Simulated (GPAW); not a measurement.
# Near-edge structure at the Cl K edge of CdCl2 (R-3m), part 2 of 3

Aim: the near-edge shape at the Cl K edge of CdCl2 (R-3m), and what the core hole does to it.

GPAW 26.7.0; X-ray absorption from dipole matrix elements to empty bands, plane-wave PAW LDA.

So far. Step 2 (The field without a hole): The mesh shows a gap of 3.07 eV, so the hole is first treated in a charged cell, without the excited electron. Step 3 (Spectrum without a core hole, Cl atom 2): Main maxima below 24 eV (height): 1.6 eV (2.70), 6.4 eV (2.11), 11.4 eV (0.61) and 17.4 eV (1.22). A K edge sees empty p states on the absorber.

The database entry behind the starting cell has ideal inner coordinates that were not refined, so it need not match the best structure at ambient conditions.

### 5. Spectrum with FCH, Cl atom 2

The holes are 7.3 Å apart. In GPAW the data set carries the hole's charge, so charge=0 means a charged cell and charge=-1 a neutral one. The excited electron is left out and a uniform background balances the charge. After the field has converged, empty bands are computed with the density fixed and the dipole matrix elements are summed.

xas.py

```python
import numpy as np
from ase import Atoms
from ase.parallel import parprint, paropen
from gpaw import GPAW, PW, FermiDirac, Mixer, MixerDif, setup_paths
from gpaw.test import gen
setup_paths.insert(0, '.')
gen('Cl', name='fch1s', xcname='LDA', corehole=(1, 0, 1), write_xml=True)
from gpaw.mpi import world
world.barrier()

atoms = Atoms('Cd4Cl8',
    cell=[[3.85, -2.22279854, 5.82],
     [-3.85, -2.22279854, 5.82],
     [0, -4.44559707, -5.82]],
    scaled_positions=[[0, 0, 0],
     [0.5, 0.5, 0],
     [0, 0.5, 0.5],
     [0.5, 0, 0.5],
     [0.75, 0.75, 0.25],
     [0.25, 0.25, 0.25],
     [0.75, 0.25, 0.75],
     [0.25, 0.75, 0.75],
     [0.25, 0.25, 0.75],
     [0.75, 0.75, 0.75],
     [0.25, 0.75, 0.25],
     [0.75, 0.25, 0.25]],
    pbc=True)
atoms.calc = calc = GPAW(legacy_gpaw=True, mode=PW(430), xc='LDA', setups={4: 'fch1s'},
    kpts={'size': (3, 3, 3), 'gamma': True}, occupations=FermiDirac(0.02),
    charge=0, mixer=Mixer(0.1, 5, 50), maxiter=150,
    convergence={'density': 0.0001}, txt='scf.txt')
energy = atoms.get_potential_energy() + calc.get_reference_energy()
ef = calc.get_fermi_level()
out = dict(energy=energy, fermi=ef, forces=atoms.get_forces().tolist())
parprint(f'all-electron energy {energy:.4f} eV, Fermi level {ef:.4f} eV')
ev = np.array([[calc.get_eigenvalues(k, s) for k in range(len(calc.get_ibz_k_points()))] for s in range(calc.get_number_of_spins())])
out['homo'], out['lumo'], out['counts'] = ev[ev < ef].max(), ev[ev > ef].min(), sorted(set((ev < ef).sum((0, 2)).tolist()))
out['filled'] = (ev[:, 0] < ef).sum(1).tolist()

from ase.units import Ha
from gpaw.xas import dipole_matrix_elements
nb = int(calc.get_number_of_electrons() / 2) + 180
top, nb = nb, nb + 8 + nb // 12
nscf = calc.fixed_density(kpts={'size': (4, 4, 4), 'gamma': True}, nbands=nb,
    convergence={'bands': top, 'eigenstates': 1e-5}, maxiter=60, txt='nscf.txt')
cell = atoms.cell.array
ops = [cell.T @ U.T @ np.linalg.inv(cell.T) for U in nscf.wfs.kd.symmetry.op_scc]
filled = [52]  # bands filled in the ground state, by spin
E = np.arange(-6, 34, 0.1)
fwhm = np.interp(E, [4, 25], [0.9, 3.5])
Y, X, zero, highest = 0, 0, 1e9, 1e9
for spin in range(nscf.get_number_of_spins()):
    wfs = nscf.wfs
    A = dipole_matrix_elements(wfs.setups[4])
    eps = np.zeros((wfs.kd.nibzkpts, nb))
    d = np.zeros((3, A.shape[1], wfs.kd.nibzkpts, nb), complex)
    for kpt in wfs.kpt_u:
        if kpt.s == spin and 4 in kpt.P_ani:
            eps[kpt.k] = kpt.eps_n * Ha
            d[:, :, kpt.k] = (kpt.weight * wfs.nspins / 2) ** 0.5 * np.inner(A, kpt.P_ani[4])
    world.sum(eps)
    world.sum(d)
    T = np.einsum('amkn,bmkn->abkn', d, d.conj()).real
    T = sum(np.einsum('ai,ijkn,bj->abkn', R, T, R) for R in ops) / len(ops)
    empty = np.ones_like(eps, bool) & (np.arange(nb) >= filled[spin])
    zero, highest = min(zero, eps[empty].min()), min(highest, eps[:, top - 1].min())
    lines = [(eps, T, empty)] if spin == 0 else lines + [(eps, T, empty)]
for eps, T, empty in lines:
    f = np.einsum('aakn->akn', T).reshape(3, -1)
    x = eps.ravel() - zero
    w = np.interp(x, E, fwhm) / 2.35482
    g = np.exp(-0.5 * ((E[:, None] - x) / w) ** 2) / (w * (2 * np.pi) ** 0.5)
    Y = Y + (f * empty.ravel()) @ g.T
    X = X + (f * ~empty.ravel()) @ g.T
out.update(E=E.round(2).tolist(), xas=Y.tolist(), xes=X.tolist(), zero=zero, valid=highest - zero, nk=len(eps), nb=nb)
for i in range(0, len(E), 10):
    parprint(f'{E[i]:7.2f}', *(f'{v:10.3e}' for v in Y[:, i]))
import json
with paropen('out.json', 'w') as f:
    json.dump(out, f)
```

Run with:

```
OMP_NUM_THREADS=1 mpirun -n 4 gpaw python xas.py
```

Numbers of over 12 decimals in the logs are rounded to 6 here.

Log:

```text
Input parameters:
  convergence: {density: 0.0001}
  kpts: {gamma: True,
         size: (3, 3, 3)}
  maxiter: 150
  mixer: {backend: pulay,
          beta: 0.1,
          method: separate,
          nmaxold: 5,
          weight: 50}
  mode: {ecut: 430.0,
         name: pw}
  occupations: {fixmagmom: False,
                name: fermi-dirac,
                width: 0.02}
  setups: {4: fch1s}

Initialize ...

[... PAW data sets ...]

Reference energy: -705460.834702  # eV

Spin-paired calculation

[... convergence settings ...]
Symmetries present (total): 2
  [... symmetry matrices ...]

27 k-points: 3 x 3 x 3 Monkhorst-Pack grid
10 k-points in the irreducible part of the Brillouin zone
       k-points in crystal coordinates                weights
   0:     0.00000000    0.00000000    0.00000000          1/27
   1:     0.00000000    0.00000000    0.33333333          2/27
   2:     0.33333333   -0.33333333    0.00000000          2/27
   3:     0.33333333   -0.33333333    0.33333333          4/27
   4:     0.33333333    0.00000000   -0.33333333          4/27
   5:     0.33333333    0.00000000    0.00000000          4/27
   6:     0.33333333    0.00000000    0.33333333          4/27
   7:     0.33333333    0.33333333   -0.33333333          2/27
   8:     0.33333333    0.33333333    0.00000000          2/27
   9:     0.33333333    0.33333333    0.33333333          2/27

Wave functions: Plane wave expansion
  Cutoff energy: 430.000 eV
  Number of coefficients (min, max): 5995, 6064
  Pulay-stress correction: 0.000000 eV/Ang^3 (de/decut=0.000000)
  Using FFTW library
  Wavefunction extrapolation:
    Improved wavefunction reuse through dual PAW basis

Occupation numbers: Fermi-Dirac:
  width: 0.0200  # eV

Eigensolver
   Davidson(niter=2)

Densities:
  Coarse grid: 36*36*36 grid
  Fine grid: 72*72*72 grid
  Total Charge: 1.000000

Density mixing:
  Method: separate
  Backend: pulay
  Linear mixing parameter: 0.1
  old densities: 5
  Width of damping distribution: 1.1
  Damping of long wavelength oscillations: 50

[... Hamiltonian set-up ...]
Number of atoms: 12
Number of atomic orbitals: 68
Number of bands in calculation: 67
Number of valence electrons: 104
Bands to converge: occupied

... initialized

Initializing position-dependent things.

Density initialized from atomic densities
Creating initial wave functions:
  67 bands from LCAO basis set

             ClCd

         Cl        Cl

            Cl
               Cld

        Cld      ClCd

             Cl

Atomic positions and initial magnetic moments

Positions:
   0 Cd     0.000000    0.000000    0.000000    ( 0.0000,  0.0000,  0.0000)
   1 Cd     0.000000   -2.222799    5.820000    ( 0.0000,  0.0000,  0.0000)
   2 Cd    -1.925000   -3.334198    0.000000    ( 0.0000,  0.0000,  0.0000)
   3 Cd     1.925000   -3.334198    0.000000    ( 0.0000,  0.0000,  0.0000)
   4 Cl     0.000000   -4.445597    7.275000    ( 0.0000,  0.0000,  0.0000)
   5 Cl     0.000000   -2.222799    1.455000    ( 0.0000,  0.0000,  0.0000)
   6 Cl     1.925000   -5.556996    1.455000    ( 0.0000,  0.0000,  0.0000)
   7 Cl    -1.925000   -5.556996    1.455000    ( 0.0000,  0.0000,  0.0000)
   8 Cl     0.000000   -4.445597   -1.455000    ( 0.0000,  0.0000,  0.0000)
   9 Cl     0.000000   -6.668396    4.365000    ( 0.0000,  0.0000,  0.0000)
  10 Cl    -1.925000   -3.334198    4.365000    ( 0.0000,  0.0000,  0.0000)
  11 Cl     1.925000   -3.334198    4.365000    ( 0.0000,  0.0000,  0.0000)

Unit cell:
           periodic     x           y           z      points  spacing
  1. axis:    yes    3.850000   -2.222799    5.820000    36     0.1730
  2. axis:    yes   -3.850000   -2.222799    5.820000    36     0.1730
  3. axis:    yes    0.000000   -4.445597   -5.820000    36     0.1730

  Lengths:   7.323642   7.323642   7.323642
  Angles:  116.569953 116.569953  63.430047

Effective grid spacing dv^(1/3) = 0.1857

iter:   1   -55.276688
iter:   2   -53.997410   -1.45  -1.24
iter:   3   -51.964741   -1.15  -1.32
iter:   4   -51.886594   -2.35  -1.57
iter:   5   -51.865181   -2.06  -1.64
iter:   6   -51.758845   -2.67  -2.05
iter:   7   -51.752409   -3.08  -2.31
iter:   8   -51.747470c  -4.18  -2.85
iter:   9   -51.746124c  -4.38  -2.91
iter:  10   -51.745953c  -4.87  -3.14
iter:  11   -51.745949c  -6.04  -3.60
iter:  12   -51.745940c  -6.03  -3.69
iter:  13   -51.745938c  -6.34  -3.92
iter:  14   -51.745935c  -7.19  -4.10c
iter:  15   -51.745935c  -7.60c -4.31c

Converged after 15 iterations.

Dipole moment: (0.000000, 0.000000, 1.730941) |e|*Ang

Energy contributions relative to reference atoms: (reference = -705460.834702)

Kinetic:        +45.953201
Potential:      -57.935034
External:        +0.000000
XC:             -40.175179
Entropy (-ST):   -0.000000
Local:           +0.411077
SIC:             +0.000000
--------------------------
Free energy:    -51.745935
Extrapolated:   -51.745935

Showing only first 2 kpts
 Kpt  Band  Eigenvalues  Occupancy
  0    50      1.32246    2.00000
  0    51      1.34177    2.00000
  0    52      3.97374    0.00000
  0    53      5.06174    0.00000

  1    50      1.20102    2.00000
  1    51      1.33321    2.00000
  1    52      4.77291    0.00000
[...]
Fermi level: 2.56898

Gap: 2.632 eV
Transition (v -> c):
  (s=0, k=0, n=51, [0.00, 0.00, 0.00]) -> (s=0, k=0, n=52, [0.00, 0.00, 0.00])
No difference between direct/indirect transitions

Forces in eV/Ang:
  0 Cd    0.00000    0.00001    0.12354
  1 Cd    0.00000    1.42601   -0.91979
  2 Cd    1.23497   -0.71301   -0.91978
  3 Cd   -1.23497   -0.71301   -0.91978
  4 Cl    0.00000    0.00001    1.24345
  5 Cl    0.00000   -0.04984   -0.47988
  6 Cl   -0.04317    0.02492   -0.47989
  7 Cl    0.04317    0.02492   -0.47989
  8 Cl    0.00000   -0.00001    0.50285
  9 Cl    0.00000    0.32122    0.77287
 10 Cl    0.27819   -0.16061    0.77286
 11 Cl   -0.27819   -0.16061    0.77286
Scalar-relativistic atomic LDA calculation for Cl (Chlorine, Z=17)
Core hole in 1s state (1s occupation: 1.0)
450 radial gridpoints.
|------------------------------------------------|
|------------------------------------------------|
[... the atom generator's iteration count ...]

Energy contributions:
-------------------------
Kinetic:     +356.732518
XC:           -22.239746
Potential:   -690.338691
-------------------------
Total:       -355.845919

state      eigenvalue         ekin         rmax
-----------------------------------------------
1s^1.0 :  -107.726002   141.772241        0.059
2s^2.0 :   -10.972790    23.767707        0.349
2p^6.0 :    -8.968435    23.615349        0.282
3s^2.0 :    -1.303438     4.240034        1.185
3p^5.0 :    -0.820961     3.450540        1.257
-----------------------------------------------
(units: Bohr and Hartree)

Generating PAW setup
Kinetic energy of the core from tauc = 331.998599
Cutoffs:
rc(s)=1.500
rc(p)=1.500
rc(d)=1.500
rc(vbar)=1.350
rc(comp)=1.500
rc(nct)=1.500

Kinetic energy of the core states: 330.999752
Charge: 1.0
Core electrons: 9.0
Valence electrons: 7.0
Pseudo-core charge: 0.090694
Shape function alpha=4.444
Pseudo-electron charge 7.494753
state    eigenvalue         norm
--------------------------------
3s(2) :    -1.303438     1.198160
*s    :    -0.303438
3p(5) :    -0.820961     1.001548
*p    :     0.179039
*d    :     0.000000
--------------------------------

Diagonalizing with gridspacing h=0.050

state   all-electron     PAW
-------------------------------
3s:      -1.303438    -1.304343
3p:      -0.820961    -0.822054
*d:                   -0.151956
*f:                   -0.015229
-------------------------------
all-electron energy -705512.5806 eV, Fermi level 2.5690 eV
[...]
31.00  1.843e-06  1.843e-06  2.252e-06
  32.00  1.753e-06  1.753e-06  2.124e-06
  33.00  1.720e-06  1.720e-06  1.912e-06
```

Elapsed: 5.1 min, on 4 MPI ranks of Arm Neoverse V2, shared host; peak memory 0.55 GiB.

The Cl K spectrum, Cl atom 2, full core hole (charged cell) (energy from the lowest empty level; intensity scaled to a mean of 1 over the first 20 eV; polarised curves are means over the symmetry-equivalent atoms):

```tsv
E (eV)	isotropic	ε ⊥ c	ε ∥ c
-2.0	0.00	0.00	0.00
-0.5	0.00	0.00	0.01
1.0	1.49	1.49	1.48
2.5	0.16	0.21	0.06
4.0	0.71	0.58	0.97
5.5	1.62	2.03	0.81
7.0	1.91	1.62	2.48
8.5	0.58	0.45	0.83
10.0	0.43	0.38	0.53
11.5	0.55	0.51	0.62
13.0	0.72	0.76	0.63
14.5	0.92	0.99	0.78
16.0	1.31	1.38	1.18
17.5	1.45	1.45	1.46
19.0	1.16	1.11	1.25
20.5	1.01	1.00	1.03
22.0	1.03	1.00	1.10
23.5	1.02	0.99	1.06
25.0	1.10	1.14	1.00
26.5	1.25	1.35	1.04
28.0	1.32	1.40	1.17
29.5	1.29	1.27	1.31
31.0	1.20	1.12	1.36
```

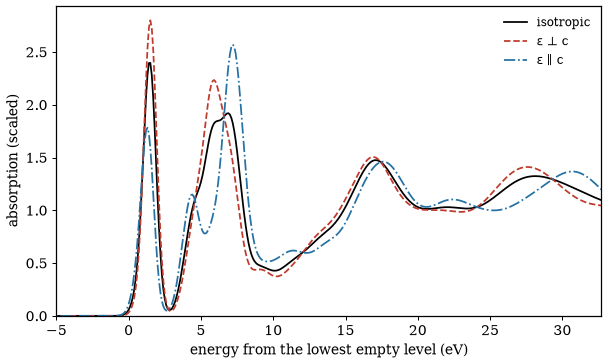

The Cl K edge, Cl atom 2, full core hole (charged cell): main maxima at 1.5, 6.9 and 17.1 eV.

Main maxima below 24 eV (height): 1.5 eV (2.40), 6.9 eV (1.92) and 17.1 eV (1.48). 

The hole costs E(hole) − E(ground) = 2821.44 eV, and the lowest empty level of the hole cell on the spectrum's mesh lies at 3.97 eV, which puts the zero at 2825.42 eV. One term is added: -17.80 eV, since the hole is spin-paired here and a spin-polarised one costs that much less in the free atom (computed apart). The photon energy is then 2807.62 eV. The functional and the charged cell's background leave an error in such absolute values: in the free atom LDA prices this hole 9.7 eV below PBE (computed apart), and PBE is itself good to a few eV.

### 6. Excitation energy, Cl atom 2

With the excited electron kept in the cell the system stays neutral, and the energy difference is an excitation energy by itself. In a small cell that electron takes up a good share of the lowest empty band, or all of one, which shifts the value from the true onset.

Changed against the first core-hole run: core hole to XCH, with the smearing that suits a partly filled band.

scf.py

```python
import numpy as np
from ase import Atoms
from ase.parallel import parprint, paropen
from gpaw import GPAW, PW, FermiDirac, Mixer, MixerDif, setup_paths
from gpaw.test import gen
setup_paths.insert(0, '.')
gen('Cl', name='fch1s', xcname='LDA', corehole=(1, 0, 1), write_xml=True)
from gpaw.mpi import world
world.barrier()

atoms = Atoms('Cd4Cl8',
    cell=[[3.85, -2.22279854, 5.82],
     [-3.85, -2.22279854, 5.82],
     [0, -4.44559707, -5.82]],
    scaled_positions=[[0, 0, 0],
     [0.5, 0.5, 0],
     [0, 0.5, 0.5],
     [0.5, 0, 0.5],
     [0.75, 0.75, 0.25],
     [0.25, 0.25, 0.25],
     [0.75, 0.25, 0.75],
     [0.25, 0.75, 0.75],
     [0.25, 0.25, 0.75],
     [0.75, 0.75, 0.75],
     [0.25, 0.75, 0.25],
     [0.75, 0.25, 0.25]],
    pbc=True)
atoms.calc = calc = GPAW(legacy_gpaw=True, mode=PW(430), xc='LDA', setups={4: 'fch1s'},
    kpts={'size': (3, 3, 3), 'gamma': True}, occupations=FermiDirac(0.04),
    charge=-1, mixer=Mixer(0.1, 5, 50), maxiter=150,
    convergence={'density': 0.0001}, txt='scf.txt')
energy = atoms.get_potential_energy() + calc.get_reference_energy()
ef = calc.get_fermi_level()
out = dict(energy=energy, fermi=ef, forces=atoms.get_forces().tolist())
parprint(f'all-electron energy {energy:.4f} eV, Fermi level {ef:.4f} eV')
ev = np.array([[calc.get_eigenvalues(k, s) for k in range(len(calc.get_ibz_k_points()))] for s in range(calc.get_number_of_spins())])
out['homo'], out['lumo'], out['counts'] = ev[ev < ef].max(), ev[ev > ef].min(), sorted(set((ev < ef).sum((0, 2)).tolist()))
out['filled'] = (ev[:, 0] < ef).sum(1).tolist()
import json
with paropen('out.json', 'w') as f:
    json.dump(out, f)
```

Run with:

```
OMP_NUM_THREADS=1 mpirun -n 4 gpaw python scf.py
```

Log:

```text
Input parameters:
  charge: -1
  convergence: {density: 0.0001}
  kpts: {gamma: True,
         size: (3, 3, 3)}
  maxiter: 150
  mixer: {backend: pulay,
          beta: 0.1,
          method: separate,
          nmaxold: 5,
          weight: 50}
  mode: {ecut: 430.0,
         name: pw}
  occupations: {fixmagmom: False,
                name: fermi-dirac,
                width: 0.04}
  setups: {4: fch1s}

Initialize ...

[...]
3s(2) :    -1.303438     1.198160
*s    :    -0.303438
3p(5) :    -0.820961     1.001548
*p    :     0.179039
*d    :     0.000000
--------------------------------

Diagonalizing with gridspacing h=0.050

state   all-electron     PAW
-------------------------------
3s:      -1.303438    -1.304343
3p:      -0.820961    -0.822054
*d:                   -0.151956
*f:                   -0.015229
-------------------------------
all-electron energy -705507.7670 eV, Fermi level 5.0802 eV
[key lines of the parts left out:]
Converged after 14 iterations.
Dipole moment: (0.000000, -0.000001, 1.431541) |e|*Ang
Free energy:    -46.939873
Fermi level: 5.08025
```

The job ended after 26 s (4 MPI ranks; peak memory 0.25 GiB; 1.7 min of CPU time).

The total-energy difference is 2826.26 eV. With the free-atom term of -17.80 eV for this edge, the photon energy is 2808.45 eV.

### 7. Reference energy of the supercell

The cutoff changes for the next run, so it gets a reference energy of its own.

scf.py, as its differences from that of step 6:

```diff
@@ -6,3 +6,3 @@
 setup_paths.insert(0, '.')
-gen('Cl', name='fch1s', xcname='LDA', corehole=(1, 0, 1), write_xml=True)
+gen('Cl', name='nch1s', xcname='LDA', corehole=(1, 0, 0), write_xml=True)
 from gpaw.mpi import world
@@ -27,5 +27,5 @@
     pbc=True)
-atoms.calc = calc = GPAW(legacy_gpaw=True, mode=PW(430), xc='LDA', setups={4: 'fch1s'},
-    kpts={'size': (3, 3, 3), 'gamma': True}, occupations=FermiDirac(0.04),
-    charge=-1, mixer=Mixer(0.1, 5, 50), maxiter=150,
+atoms.calc = calc = GPAW(legacy_gpaw=True, mode=PW(300), xc='LDA', setups={4: 'nch1s'},
+    kpts={'size': (3, 3, 3), 'gamma': True}, occupations=FermiDirac(0.02),
+    charge=0, mixer=Mixer(0.1, 5, 50), maxiter=150,
     convergence={'density': 0.0001}, txt='scf.txt')
```

Log:

```text
Input parameters:
  convergence: {density: 0.0001}
  kpts: {gamma: True,
         size: (3, 3, 3)}
  maxiter: 150
  mixer: {backend: pulay,
          beta: 0.1,
          method: separate,
          nmaxold: 5,
          weight: 50}
  mode: {ecut: 300.0,
         name: pw}
  occupations: {fixmagmom: False,
                name: fermi-dirac,
                width: 0.02}
  setups: {4: nch1s}

Initialize ...

[...]
3s(2) :    -0.760282     1.143215
*s    :     0.239718
3p(5) :    -0.319739     1.008389
*p    :     0.680261
*d    :     0.000000
--------------------------------

Diagonalizing with gridspacing h=0.050

state   all-electron     PAW
-------------------------------
3s:      -0.760282    -0.760987
3p:      -0.319739    -0.320416
*d:                    0.046341
*f:                    0.076040
-------------------------------
all-electron energy -708332.2358 eV, Fermi level 2.5293 eV
[key lines of the parts left out:]
Converged after 21 iterations.
Dipole moment: (-0.000000, -0.000000, -0.000000) |e|*Ang
Free energy:    -35.332170
Fermi level: 2.52928
```

It took 23 s on 4 MPI ranks; peak memory 0.21 GiB.

Reference energy: -708332.236 eV with the cores included.

(Continued in part 3 of 3.)

[Banner, clock and machine lines of the logs are left out without a mark of their own.]

[Logs are printed without paths, hosts, clocks, repeated set-up lines and the standing remarks that a program may print on its own settings, such as how far it seeks lower states.]

[Hosts, paths, dates, database ids (printed as entryN), source tags and the programs' standing remarks are cut or masked in the printed files.]

[Lists of maxima count a maximum above −3 eV only where it reaches 4 % of the highest in the window and stands out from its surroundings by 2 % of it (1.5 % where it reaches 55 %); shoulders and weaker maxima are passed over, and of the rest the first, up to two pre-edge ones and the few strongest are named.]
